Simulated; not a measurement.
System: Ta.

```
Ta
1.0
     4.26776    0.00000    0.00000
     0.00000    4.26776    0.00000
     0.00000    0.00000    4.26776
Ta
4
Direct
  0.00000 0.00000 0.00000
  0.50000 0.50000 0.00000
  0.50000 0.00000 0.50000
  0.00000 0.50000 0.50000
```

Space group Fm-3m.

Computed with Kohn-Sham DFT of a periodic cell, BLYP, built-in PAW.

### What can the converged valence pseudo-density and electron localisation function tell about the bonding?

Ta–Ta (3.02 Å): ρ at the midpoint is about 0.25 e/Å³; the ELF is about 0.30 at the midpoint.

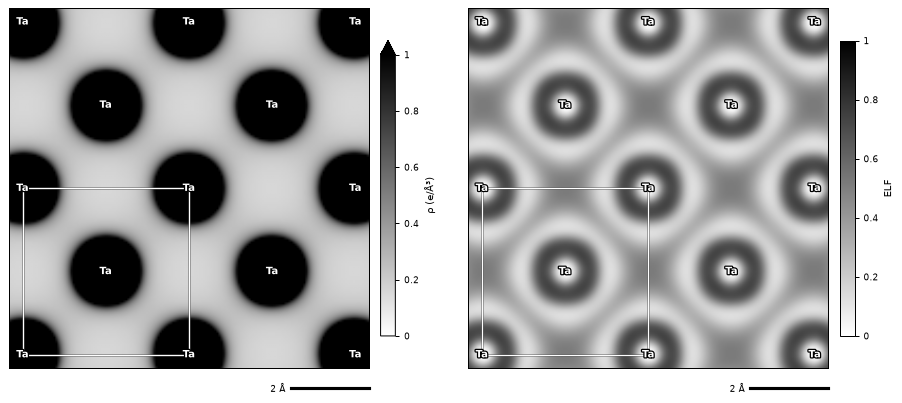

Computed valence pseudo-density and electron localisation function on the (100) plane of the conventional cell, in this order. 

The BLYP cell relaxation behind this needed 3.1 s of wall time on 2 threads of Arm Neoverse V1, with a peak memory of 0.28 GiB. The host was shared, so the time is rough. The program was a development build.
